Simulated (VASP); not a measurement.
# Bands of PbF₂ along high-symmetry lines, by element

Fluorocronite (PbF₂) in the cubic space group Fm3̄m; a = 5.777 Å. Calculated in VASP with the LDA functional (7 × 7 × 7 k-points). The size of the dots shows how much of each state lies on each element, as shares of the weight projected on atoms.

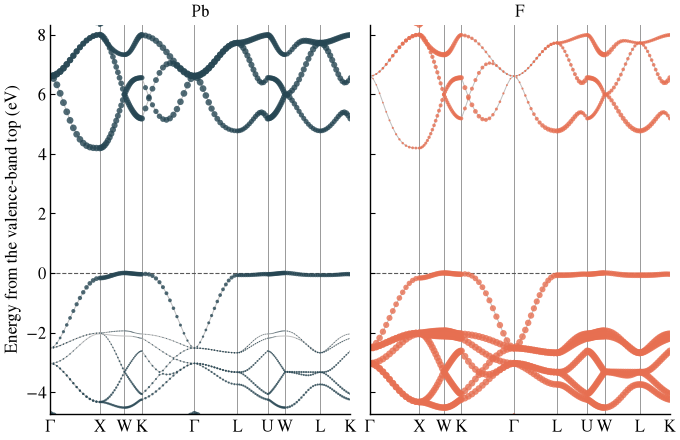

At the valence-band top, at W, 59 % of the weight lies on F and 41 % on Pb. At the conduction-band bottom, at X, 84 % of the weight lies on Pb and 16 % on F. Along this path the valence-band top lies at W and the conduction-band bottom at X. The gap between them is 4.19 eV and indirect; the smallest vertical gap is 4.36 eV, at X. LDA as a rule gives too small a gap, so the measured one is probably larger. No spin–orbit coupling is included, which for Pb changes the bands noticeably.

The run (VASP, SCF and bands, LDA, PbF2, 3 atoms, k-mesh 7×7×7, cutoff 520 eV) took 31 s on 4 MPI ranks of Intel Xeon Platinum 8259CL at 2.50GHz (Skylake/Cascade Lake), shared host.
